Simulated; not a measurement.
**Geometry relaxation, with input and output: KC₈ (part 1 of 2)**

The run: geometry relaxation of KC₈ (Cm, 9 atoms in the cell). Method and program: DFT r2SCAN, scalar-relativistic, plane waves, PAW, no spin polarisation.

The structure derives from an entry of the Crystallography Open Database. It belongs to a series of runs on one base structure; here: 1 K put on empty site 1 of 4 host cells, relaxed.

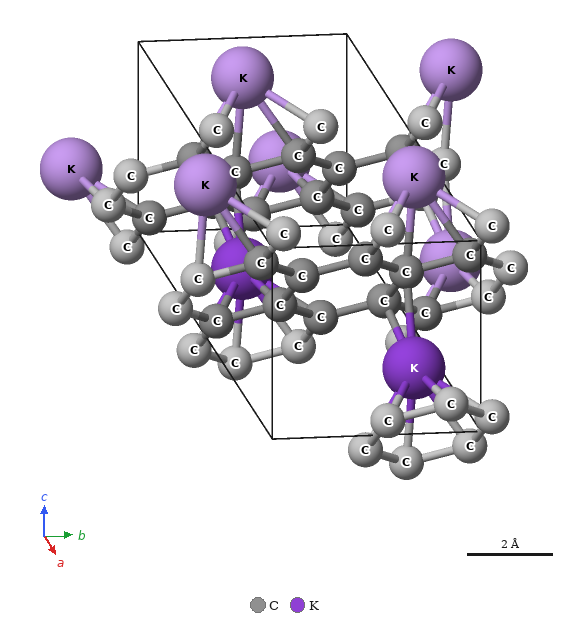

Fig. 1: The input geometry (ball-and-stick view of the cell 2 times as large as that of the calculation, set on its symmetry axes, seen at an oblique angle; neighbours outside the cell are drawn fainter).

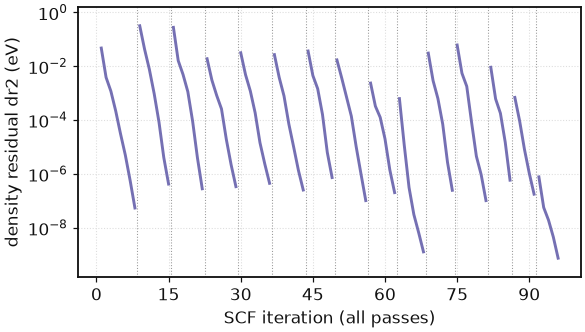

Fig. 2: Convergence of the self-consistent field: density residual dr2 against the SCF iteration. The dotted lines part the SCF passes of the relaxation: geometry steps, rejected trials and re-solves on a re-selected basis. The 15 passes take 5 to 8 iterations each, 96 in all.

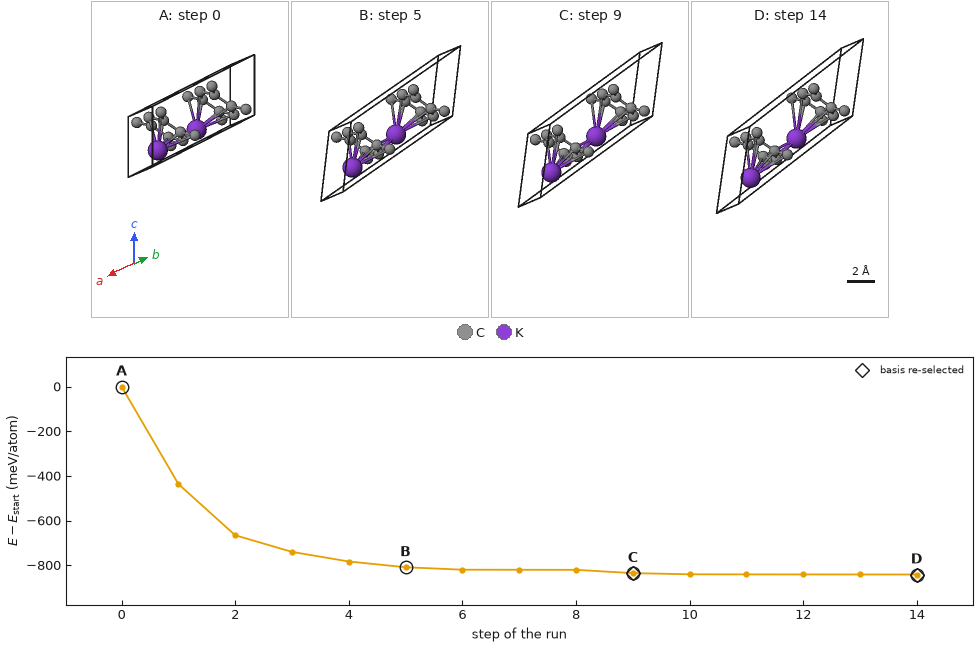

Fig. 3: Frames of the relaxation (ball-and-stick view of the cell 2 times as large as that of the calculation, set on its symmetry axes, seen at an oblique angle) above the curves, on which the letters mark them (the first geometry is step 0 here and step 1 in the log).

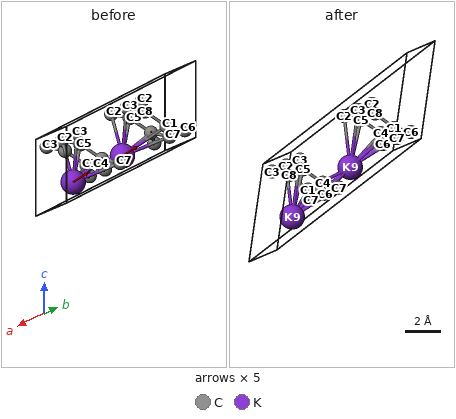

Fig. 4: Before (left) and after (right) the relaxation, at one scale (ball-and-stick view of the cell 2 times as large as that of the calculation, set on its symmetry axes, seen at an oblique angle). The red arrows give the displacements (without the part carried along by the change of the cell), magnified 5 times. The energy falls by 842 meV per atom in 12 geometry steps. Largest force component: 4.4 eV/Å at the start, 0.031 eV/Å at the end. The pressure goes from −22.06 to 0.01 GPa. 1 further SCF at an unchanged geometry re-selected the plane-wave basis for the new cell. The atom that moves furthest relative to the cell is K9 (0.23 Å). Largest moves by element: K 0.23 Å, C 0.04 Å. Cell: a 9.107 → 11.406 Å (+25.2 %), b 5.404 → 4.950 Å (−8.4 %), c 4.553 → 5.913 Å (+29.8 %), β 118.2° → 136.7°. Volume +15.9 %. Among the contacts that change: C2–K9 2.334 → 3.015 Å, C1–K9 2.334 → 3.001 Å, C5–K9 2.306 → 2.935 Å, C4–K9 2.306 → 2.845 Å. Among the angles that change: C4–C6–K9 131.9° → 115.6°, K9–C1–K9 99.0° → 83.4°, K9–C3–K9 116.9° → 132.1°. The space group stays Cm (No. 8). The energy change given includes the shifts at the re-selections in mid-walk, which come without any move. A last SCF at the same geometry on a re-selected plane-wave basis shifts the energy by −0.1 meV per atom. (Atoms are counted from 1 in the order of the input.)

The input that produced these results follows, with the program's output.

**The input**
```yaml
crystal:
  lattice:
    - [0.0, 2.3390864905, 3.9067531967]
    - [2.7018100982, 0.0, 7.8135063935]
    - [2.7018100982, 4.678172981, 0.0]
  atoms:
    - { symbol: C, position: [0.1666748551, 0.4166625725, 0.0833374275] }
    - { symbol: C, position: [0.1666748551, 0.4166625725, 0.5833374275] }
    - { symbol: C, position: [0.1666748551, 0.9166625725, 0.0833374275] }
    - { symbol: C, position: [0.1666748551, 0.9166625725, 0.5833374275] }
    - { symbol: C, position: [0.8333251449, 0.0833374275, 0.4166625725] }
    - { symbol: C, position: [0.8333251449, 0.0833374275, 0.9166625725] }
    - { symbol: C, position: [0.8333251449, 0.5833374275, 0.4166625725] }
    - { symbol: C, position: [0.8333251449, 0.5833374275, 0.9166625725] }
    - { symbol: K, position: [0.2777777778, 0.1388888889, 0.3611111111] }
basis:
  ecutwfc: 500
kpoints:
  mp_grid: { grid: [8, 8, 8] }
hamiltonian:
  xc: r2scan
scf:
  occupations: { method: gaussian, width: 0.1 }
output:
  forces: true
  stress: true
  eigenvalues: true
relax:
  adjacent_minimum: "off"
  f_tol: 0.0325
  max_steps: 70
  cell: { stress_tol: 0.24 }
```

Launch command:
```bash
dft run input.yaml --threads 2 --pin off --max-ram 5120MiB --backend cpu --events-out ev --progress --plain --runs-dir out
```

**Log**
```
Engine: dft, x86_64-unknown-linux-gnu
Pseudopotentials: kind: paw
Pseudopotential: C, paw, valence charge 4, recommended cutoff 500 eV (meta_gga), C.paw
Pseudopotential: K, paw, valence charge 9, recommended cutoff 500 eV (meta_gga), K.paw
Functional definition: r2SCAN
  parameter k0 = 0.174
  parameter k1 = 0.065
  parameter a1 = 4.9479
  exchange = r2scan_x(k0 = k0, k1 = k1, a1 = a1)
  correlation = r2scan_c
Crystal: 9 atoms, lattice volume = 98.759 Å³
Basis set: ecut = 500 eV, 2511 PW (Γ), exchange–correlation on 144×256×160 points (64 copies of the dense FFT grid, shifted against one another)
Bands: 30, of which v1, the nominal top of the filled ones, is band 21 counted from 1 (20 counted from 0)
Symmetry: 2 space group operations
Space group: Cm (ITA 8), of the structure as read, at distance tolerance 4.6e-5 Å
k-points: 150 of 512 (time reversal used)
Non-local potential: C, projectors of the file, l = 0: 2, l = 1: 2, l = 2: 1
Non-local potential: K, projectors of the file, l = 0: 3, l = 1: 2, l = 2: 2
PAW form: soft (Blöchl's): semilocal exchange-correlation on the pseudo side does not see the compensation charge
PAW frozen core: C, regenerated for the run's functional (the file was generated under x = pbe(κ = 0.804, μ = 0.2195149727645171), c = pbe(β = 0.06672455060314922))
PAW frozen core: K, regenerated for the run's functional (the file was generated under x = pbe(κ = 0.804, μ = 0.2195149727645171), c = pbe(β = 0.06672455060314922))
PAW one-centre angular grid: C, 302 points (default); XC on 239 of its mesh's 2573 points in the sphere
PAW one-centre angular grid: K, 302 points (default); XC on 160 Gauss nodes
Initial density: superposition of atomic densities (neutral atoms: chi_scale 0, normalization atom), corrected by the library's trained network
Initial wavefunctions: pseudopotential atomic-orbital guess
Functional: x = r2scan, c = r2scan; τ floored in thin density (d = 2e-4 eV/Å³)
SCF iter   1: F=—  HF=-3548.470757 eV  |F-HF|=—  |Δ(HF+E_count)|=         —  Δρ=8.70e-3  dr2=4.69e-2  dr2_τ=8.90e-1  ethr=1.77e-3  ⟨swp⟩=6.0  Hψ=21220  notcnv=0  defer=83
preconditioner: auto → LDOS  [metal: Δε(μ)=0.005 eV  Ē_g=14.792 eV  σ=0.100 eV  W_gap=0.03  n_scr=16 (ndim 8)  ℏωp=23.3 eV  f_vac=0.090  D(μ)=3.83/eV (n_scr^D=28)  β→1.0]
SCF iter   2: F=—  HF=-3548.621635 eV  |F-HF|=—  |Δ(HF+E_count)|=   1.51e-1  Δρ=2.01e-3  dr2=3.80e-3  dr2_τ=4.77e-4  ethr=1.14e-4  ⟨swp⟩=2.0  Hψ=9686  notcnv=0  defer=514
SCF iter   3: F=—  HF=-3548.621764 eV  |F-HF|=—  |Δ(HF+E_count)|=   1.28e-4  Δρ=8.43e-4  dr2=1.17e-3  dr2_τ=2.53e-5  ethr=9.27e-6  ⟨swp⟩=2.3  Hψ=6365  notcnv=0  defer=514
SCF iter   4: F=—  HF=-3548.621561 eV  |F-HF|=—  |Δ(HF+E_count)|=   2.02e-4  Δρ=4.25e-4  dr2=2.17e-4  dr2_τ=1.25e-5  ethr=2.85e-6  ⟨swp⟩=2.0  Hψ=6390  notcnv=0  defer=514
SCF iter   5: F=—  HF=-3548.621521 eV  |F-HF|=—  |Δ(HF+E_count)|=   4.03e-5  Δρ=1.63e-4  dr2=3.08e-5  dr2_τ=1.71e-6  ethr=5.30e-7  ⟨swp⟩=2.0  Hψ=6424  notcnv=0  defer=514
SCF iter   6: F=—  HF=-3548.621536 eV  |F-HF|=—  |Δ(HF+E_count)|=   1.50e-5  Δρ=6.50e-5  dr2=4.97e-6  dr2_τ=2.15e-7  ethr=7.52e-8  ⟨swp⟩=2.1  Hψ=6510  notcnv=0  defer=514
SCF iter   7: F=—  HF=-3548.621536 eV  |F-HF|=—  |Δ(HF+E_count)|=   4.76e-7  Δρ=2.11e-5  dr2=5.67e-7  dr2_τ=2.02e-8  ethr=1.21e-8  ⟨swp⟩=2.0  Hψ=6172  notcnv=0  defer=514
SCF iter   8: F=-3548.621535 eV  HF=-3548.621535 eV  |F-HF|=3.23e-8  |Δ(HF+E_count)|=   8.21e-8  Δρ=6.80e-6  dr2=5.36e-8  dr2_τ=3.28e-9  ethr=2.44e-10  ⟨swp⟩=11.0  Hψ=24431  notcnv=0
SCF 1 converged in 8 iterations: F = -3548.621535 eV  dr2 = 5.36e-8
  greatest PAW one-centre occupation: 0.991 electrons in one spin orbital (limit 2), on the K atom at site 8 (counted from 0), in its partial waves of l = 0
relax step   1: F+E_penalty+E_count = -3548.62153544 eV  Δ(F+E_penalty+E_count) = +0.000e0 eV  max|allowed force component| = 4.416e0 eV/Å  Δτ_max = 0.0000 Å  P = -22.061 GPa  Ω = 98.759 Å³  (8 SCF iters, dr2 threshold 1.00e-7 eV, accepted)
Crystal: 9 atoms, lattice volume = 96.402 Å³
Basis set: ecut = 500 eV, 2471 PW (Γ), exchange–correlation on 144×256×160 points (64 copies of the dense FFT grid, shifted against one another)
Initial density: handed on by an earlier stage of this run
Initial wavefunctions: those handed on with the density
iter 1 solved again at ethr=7.69e-4 eV; its pass at ethr=3.10e-3 eV (dr2=3.15e-1 eV) is discarded
SCF iter   1: F=—  HF=-3552.523343 eV  |F-HF|=—  |Δ(HF+E_count)|=         —  Δρ=1.85e-2  dr2=3.15e-1  dr2_τ=7.19e-1  ethr=7.69e-4  ⟨swp⟩=2.5  Hψ=28651  notcnv=0  defer=1
preconditioner: auto → LDOS  [metal: Δε(μ)=0.008 eV  Ē_g=15.574 eV  σ=0.100 eV  W_gap=0.04  n_scr=14 (ndim 8)  ℏωp=23.6 eV  f_vac=0.106  D(μ)=3.75/eV (n_scr^D=24)  β→1.0]
SCF iter   2: F=—  HF=-3552.556880 eV  |F-HF|=—  |Δ(HF+E_count)|=   3.35e-2  Δρ=6.54e-3  dr2=4.28e-2  dr2_τ=6.08e-3  ethr=7.69e-4  ⟨swp⟩=2.9  Hψ=9075  notcnv=0  defer=3
SCF iter   3: F=—  HF=-3552.551652 eV  |F-HF|=—  |Δ(HF+E_count)|=   5.23e-3  Δρ=2.57e-3  dr2=7.60e-3  dr2_τ=5.48e-4  ethr=1.04e-4  ⟨swp⟩=2.0  Hψ=8689  notcnv=0  defer=175
SCF iter   4: F=—  HF=-3552.550178 eV  |F-HF|=—  |Δ(HF+E_count)|=   1.47e-3  Δρ=8.25e-4  dr2=9.49e-4  dr2_τ=2.38e-5  ethr=1.85e-5  ⟨swp⟩=2.3  Hψ=6983  notcnv=0  defer=175
SCF iter   5: F=—  HF=-3552.550097 eV  |F-HF|=—  |Δ(HF+E_count)|=   8.12e-5  Δρ=2.64e-4  dr2=8.37e-5  dr2_τ=4.50e-6  ethr=2.31e-6  ⟨swp⟩=2.3  Hψ=6288  notcnv=0  defer=175
SCF iter   6: F=—  HF=-3552.550101 eV  |F-HF|=—  |Δ(HF+E_count)|=   4.52e-6  Δρ=5.89e-5  dr2=4.02e-6  dr2_τ=2.25e-7  ethr=2.04e-7  ⟨swp⟩=2.0  Hψ=6831  notcnv=0  defer=179
SCF iter   7: F=-3552.550102 eV  HF=-3552.550102 eV  |F-HF|=2.15e-7  |Δ(HF+E_count)|=   7.35e-7  Δρ=1.92e-5  dr2=4.15e-7  dr2_τ=2.68e-8  ethr=2.20e-9  ⟨swp⟩=10.9  Hψ=27105  notcnv=0
SCF 2 converged in 7 iterations: F = -3552.550102 eV  dr2 = 4.15e-7
[... from here on the iterations of each SCF are left out, up to the last one ...]
relax step   2: F+E_penalty+E_count = -3552.55010201 eV  Δ(F+E_penalty+E_count) = -3.929e0 eV  max|allowed force component| = 1.635e0 eV/Å  Δτ_max = 0.0990 Å  P = -14.173 GPa  Ω = 96.402 Å³  energy of the carried Pulay correction = +4.228e-4 eV  (7 SCF iters, dr2 threshold 9.00e-7 eV, accepted)
Crystal: 9 atoms, lattice volume = 93.260 Å³
Basis set: ecut = 500 eV, 2353 PW (Γ), exchange–correlation on 144×256×160 points (64 copies of the dense FFT grid, shifted against one another)
preconditioner: auto → LDOS  [metal: Δε(μ)=0.003 eV  Ē_g=16.357 eV  σ=0.100 eV  W_gap=0.02  n_scr=18 (ndim 8)  ℏωp=24.0 eV  f_vac=0.124  D(μ)=4.10/eV (n_scr^D=32)  β→1.0]
SCF 3 converged in 7 iterations: F = -3554.615485 eV  dr2 = 2.78e-7
relax step   3: F+E_penalty+E_count = -3554.61548522 eV  Δ(F+E_penalty+E_count) = -2.065e0 eV  max|allowed force component| = 5.428e-1 eV/Å  Δτ_max = 0.0509 Å  P = +2.319 GPa  Ω = 93.260 Å³  energy of the carried Pulay correction = +1.003e-3 eV  (7 SCF iters, dr2 threshold 9.00e-7 eV, accepted)
Crystal: 9 atoms, lattice volume = 95.153 Å³
Basis set: ecut = 500 eV, 2373 PW (Γ), exchange–correlation on 144×256×160 points (64 copies of the dense FFT grid, shifted against one another)
preconditioner: auto → LDOS  [metal: Δε(μ)=0.002 eV  Ē_g=16.359 eV  σ=0.100 eV  W_gap=0.01  n_scr=18 (ndim 8)  ℏωp=23.8 eV  f_vac=0.151  D(μ)=4.08/eV (n_scr^D=32)  β→1.0]
SCF 4 converged in 7 iterations: F = -3555.286000 eV  dr2 = 3.33e-7
relax step   4: F+E_penalty+E_count = -3555.28600026 eV  Δ(F+E_penalty+E_count) = -6.705e-1 eV  max|allowed force component| = 1.866e-1 eV/Å  Δτ_max = 0.0209 Å  P = +6.242 GPa  Ω = 95.153 Å³  energy of the carried Pulay correction = +6.510e-4 eV  (7 SCF iters, dr2 threshold 9.00e-7 eV, accepted)
Crystal: 9 atoms, lattice volume = 99.227 Å³
Basis set: ecut = 500 eV, 2497 PW (Γ), exchange–correlation on 144×256×160 points (64 copies of the dense FFT grid, shifted against one another)
preconditioner: auto → LDOS  [metal: Δε(μ)=0.006 eV  Ē_g=16.159 eV  σ=0.100 eV  W_gap=0.04  n_scr=18 (ndim 8)  ℏωp=23.3 eV  f_vac=0.170  D(μ)=3.86/eV (n_scr^D=28)  β→1.0]
SCF 5 converged in 7 iterations: F = -3555.673741 eV  dr2 = 4.43e-7
relax step   5: F+E_penalty+E_count = -3555.67374113 eV  Δ(F+E_penalty+E_count) = -3.877e-1 eV  max|allowed force component| = 1.295e-1 eV/Å  Δτ_max = 0.0163 Å  P = +3.748 GPa  Ω = 99.227 Å³  energy of the carried Pulay correction = -8.265e-5 eV  (7 SCF iters, dr2 threshold 9.00e-7 eV, accepted)
Crystal: 9 atoms, lattice volume = 103.146 Å³
Basis set: ecut = 500 eV, 2623 PW (Γ), exchange–correlation on 144×256×160 points (64 copies of the dense FFT grid, shifted against one another)
preconditioner: auto → LDOS  [metal: Δε(μ)=0.008 eV  Ē_g=16.045 eV  σ=0.100 eV  W_gap=0.05  n_scr=18 (ndim 8)  ℏωp=22.8 eV  f_vac=0.185  D(μ)=3.57/eV (n_scr^D=22)  β→1.0]
SCF 6 converged in 7 iterations: F = -3555.905025 eV  dr2 = 2.50e-7
relax step   6: F+E_penalty+E_count = -3555.90502487 eV  Δ(F+E_penalty+E_count) = -2.313e-1 eV  max|allowed force component| = 3.485e-2 eV/Å  Δτ_max = 0.0175 Å  P = +2.237 GPa  Ω = 103.146 Å³  energy of the carried Pulay correction = -7.607e-4 eV  (7 SCF iters, dr2 threshold 9.00e-7 eV, accepted)
Crystal: 9 atoms, lattice volume = 107.351 Å³
Basis set: ecut = 500 eV, 2691 PW (Γ), exchange–correlation on 144×256×160 points (64 copies of the dense FFT grid, shifted against one another)
preconditioner: auto → LDOS  [metal: Δε(μ)=0.012 eV  Ē_g=15.876 eV  σ=0.100 eV  W_gap=0.07  n_scr=18 (ndim 8)  ℏωp=22.4 eV  f_vac=0.200  D(μ)=3.37/eV (n_scr^D=20)  β→1.0]
SCF 7 converged in 6 iterations: F = -3556.004234 eV  dr2 = 7.25e-7
relax step   7: F+E_penalty+E_count = -3556.00423391 eV  Δ(F+E_penalty+E_count) = -9.921e-2 eV  max|allowed force component| = 4.622e-2 eV/Å  Δτ_max = 0.0352 Å  P = +0.371 GPa  Ω = 107.351 Å³  energy of the carried Pulay correction = -1.460e-3 eV  (6 SCF iters, dr2 threshold 9.00e-7 eV, accepted)
Crystal: 9 atoms, lattice volume = 109.146 Å³
Basis set: ecut = 500 eV, 2739 PW (Γ), exchange–correlation on 144×256×160 points (64 copies of the dense FFT grid, shifted against one another)
preconditioner: auto → LDOS  [metal: Δε(μ)=0.015 eV  Ē_g=15.873 eV  σ=0.100 eV  W_gap=0.08  n_scr=20 (ndim 8)  ℏωp=22.2 eV  f_vac=0.200  D(μ)=3.28/eV (n_scr^D=20)  β→1.0]
SCF 8 converged in 7 iterations: F = -3556.006956 eV  dr2 = 1.01e-7
relax step   8: F+E_penalty+E_count = -3556.00695616 eV  Δ(F+E_penalty+E_count) = -2.722e-3 eV  max|allowed force component| = 2.156e-2 eV/Å  Δτ_max = 0.0565 Å  P = -0.296 GPa  Ω = 109.146 Å³  energy of the carried Pulay correction = -1.749e-3 eV  (7 SCF iters, dr2 threshold 9.00e-7 eV, accepted)
Crystal: 9 atoms, lattice volume = 108.570 Å³
Basis set: ecut = 500 eV, 2723 PW (Γ), exchange–correlation on 144×256×160 points (64 copies of the dense FFT grid, shifted against one another)
preconditioner: auto → LDOS  [metal: Δε(μ)=0.011 eV  Ē_g=15.990 eV  σ=0.100 eV  W_gap=0.06  n_scr=18 (ndim 8)  ℏωp=22.3 eV  f_vac=0.193  D(μ)=3.41/eV (n_scr^D=22)  β→1.0]
SCF 9 converged in 6 iterations: F = -3556.010074 eV  dr2 = 2.00e-7
relax step   9: F+E_penalty+E_count = -3556.01007406 eV  Δ(F+E_penalty+E_count) = -3.118e-3 eV  max|allowed force component| = 1.238e-2 eV/Å  Δτ_max = 0.0150 Å  P = +0.010 GPa  Ω = 108.570 Å³  energy of the carried Pulay correction = -1.657e-3 eV  (6 SCF iters, dr2 threshold 9.00e-7 eV, accepted)
Basis set: ecut = 500 eV, 2723 PW (Γ), exchange–correlation on 180×320×160 points (64 copies of the dense FFT grid, shifted against one another)
Initial wavefunctions: pseudopotential atomic-orbital guess (no wavefunctions were taken with the density)
preconditioner: auto → LDOS  [metal: Δε(μ)=0.013 eV  Ē_g=15.967 eV  σ=0.100 eV  W_gap=0.07  n_scr=18 (ndim 8)  ℏωp=22.3 eV  f_vac=0.194  D(μ)=3.41/eV (n_scr^D=22)  β→1.0]
SCF 10 converged in 6 iterations: F = -3556.142382 eV  dr2 = 1.26e-9
relax step  10: F+E_penalty+E_count = -3556.14238233 eV  Δ(F+E_penalty+E_count) = -1.323e-1 eV  max|allowed force component| = 1.292e-2 eV/Å  Δτ_max = 0.0000 Å  P = +1.246 GPa  Ω = 108.570 Å³  stress off target by 3.30e0 GPa  SCF on the basis re-selected at this cell (its energy is not comparable with the rows above)  (6 SCF iters)
basis re-selected at this cell: Δ(F+E_penalty+E_count) = -1.323e-1 eV, ΔP = +1.235 GPa vs the last step (what re-selecting the basis moved, of the pressure what is left beyond the Pulay correction that the steps carried, after the strain that the cell walked since its last selection, with what the two solves' SCF thresholds leave and, on support functions, any second-order correction that the steps lacked; it is no measure of the basis error at this ecutwfc). The dense FFT grid was sized anew with the basis: this SCF ran on 45×80×40 points, the steps before it on 36×64×40, so part of this shift can come from that change (see relax.cell in the input reference). This SCF's stress stands 3.30e0 GPa from its target on what of the cell is left free (relax.cell.stress_tol is 2.40e-1 GPa) and its largest allowed force component is 1.29e-2 eV/Å (relax.f_tol is 3.25e-2 eV/Å): not within both, so this SCF does not close the relaxation
Crystal: 9 atoms, lattice volume = 112.161 Å³
Basis set: ecut = 500 eV, 2827 PW (Γ), exchange–correlation on 180×320×160 points (64 copies of the dense FFT grid, shifted against one another)
preconditioner: auto → LDOS  [metal: Δε(μ)=0.016 eV  Ē_g=15.710 eV  σ=0.100 eV  W_gap=0.09  n_scr=20 (ndim 8)  ℏωp=21.9 eV  f_vac=0.215  D(μ)=3.24/eV (n_scr^D=20)  β→1.0]
SCF 11 converged in 6 iterations: F = -3556.189105 eV  dr2 = 2.44e-7
relax step  11: F+E_penalty+E_count = -3556.18910480 eV  Δ(F+E_penalty+E_count) = -4.672e-2 eV  max|allowed force component| = 2.591e-2 eV/Å  Δτ_max = 0.0194 Å  P = +0.404 GPa  Ω = 112.161 Å³  energy of the carried Pulay correction = -7.298e-4 eV  (6 SCF iters, dr2 threshold 9.00e-7 eV, accepted)
Crystal: 9 atoms, lattice volume = 116.010 Å³
Basis set: ecut = 500 eV, 2925 PW (Γ), exchange–correlation on 180×320×160 points (64 copies of the dense FFT grid, shifted against one another)
preconditioner: auto → LDOS  [metal: Δε(μ)=0.002 eV  Ē_g=15.548 eV  σ=0.100 eV  W_gap=0.01  n_scr=20 (ndim 8)  ℏωp=21.5 eV  f_vac=0.225  D(μ)=3.09/eV (n_scr^D=18)  β→1.0]
SCF 12 converged in 7 iterations: F = -3556.193600 eV  dr2 = 1.01e-7
relax step  12: F+E_penalty+E_count = -3556.19360033 eV  Δ(F+E_penalty+E_count) = -4.496e-3 eV  max|allowed force component| = 2.225e-2 eV/Å  Δτ_max = 0.0426 Å  P = -0.360 GPa  Ω = 116.010 Å³  energy of the carried Pulay correction = -1.746e-3 eV  (7 SCF iters, dr2 threshold 9.00e-7 eV, accepted)
```

Timing: the r2SCAN cell relaxation behind this (9 atoms in its input) needed 5.5 min (wall time) on 2 threads of Intel Xeon 6975P-C (Granite Rapids), with a peak memory of 1.3 GiB. The machine was shared with other jobs. The program was a development build.
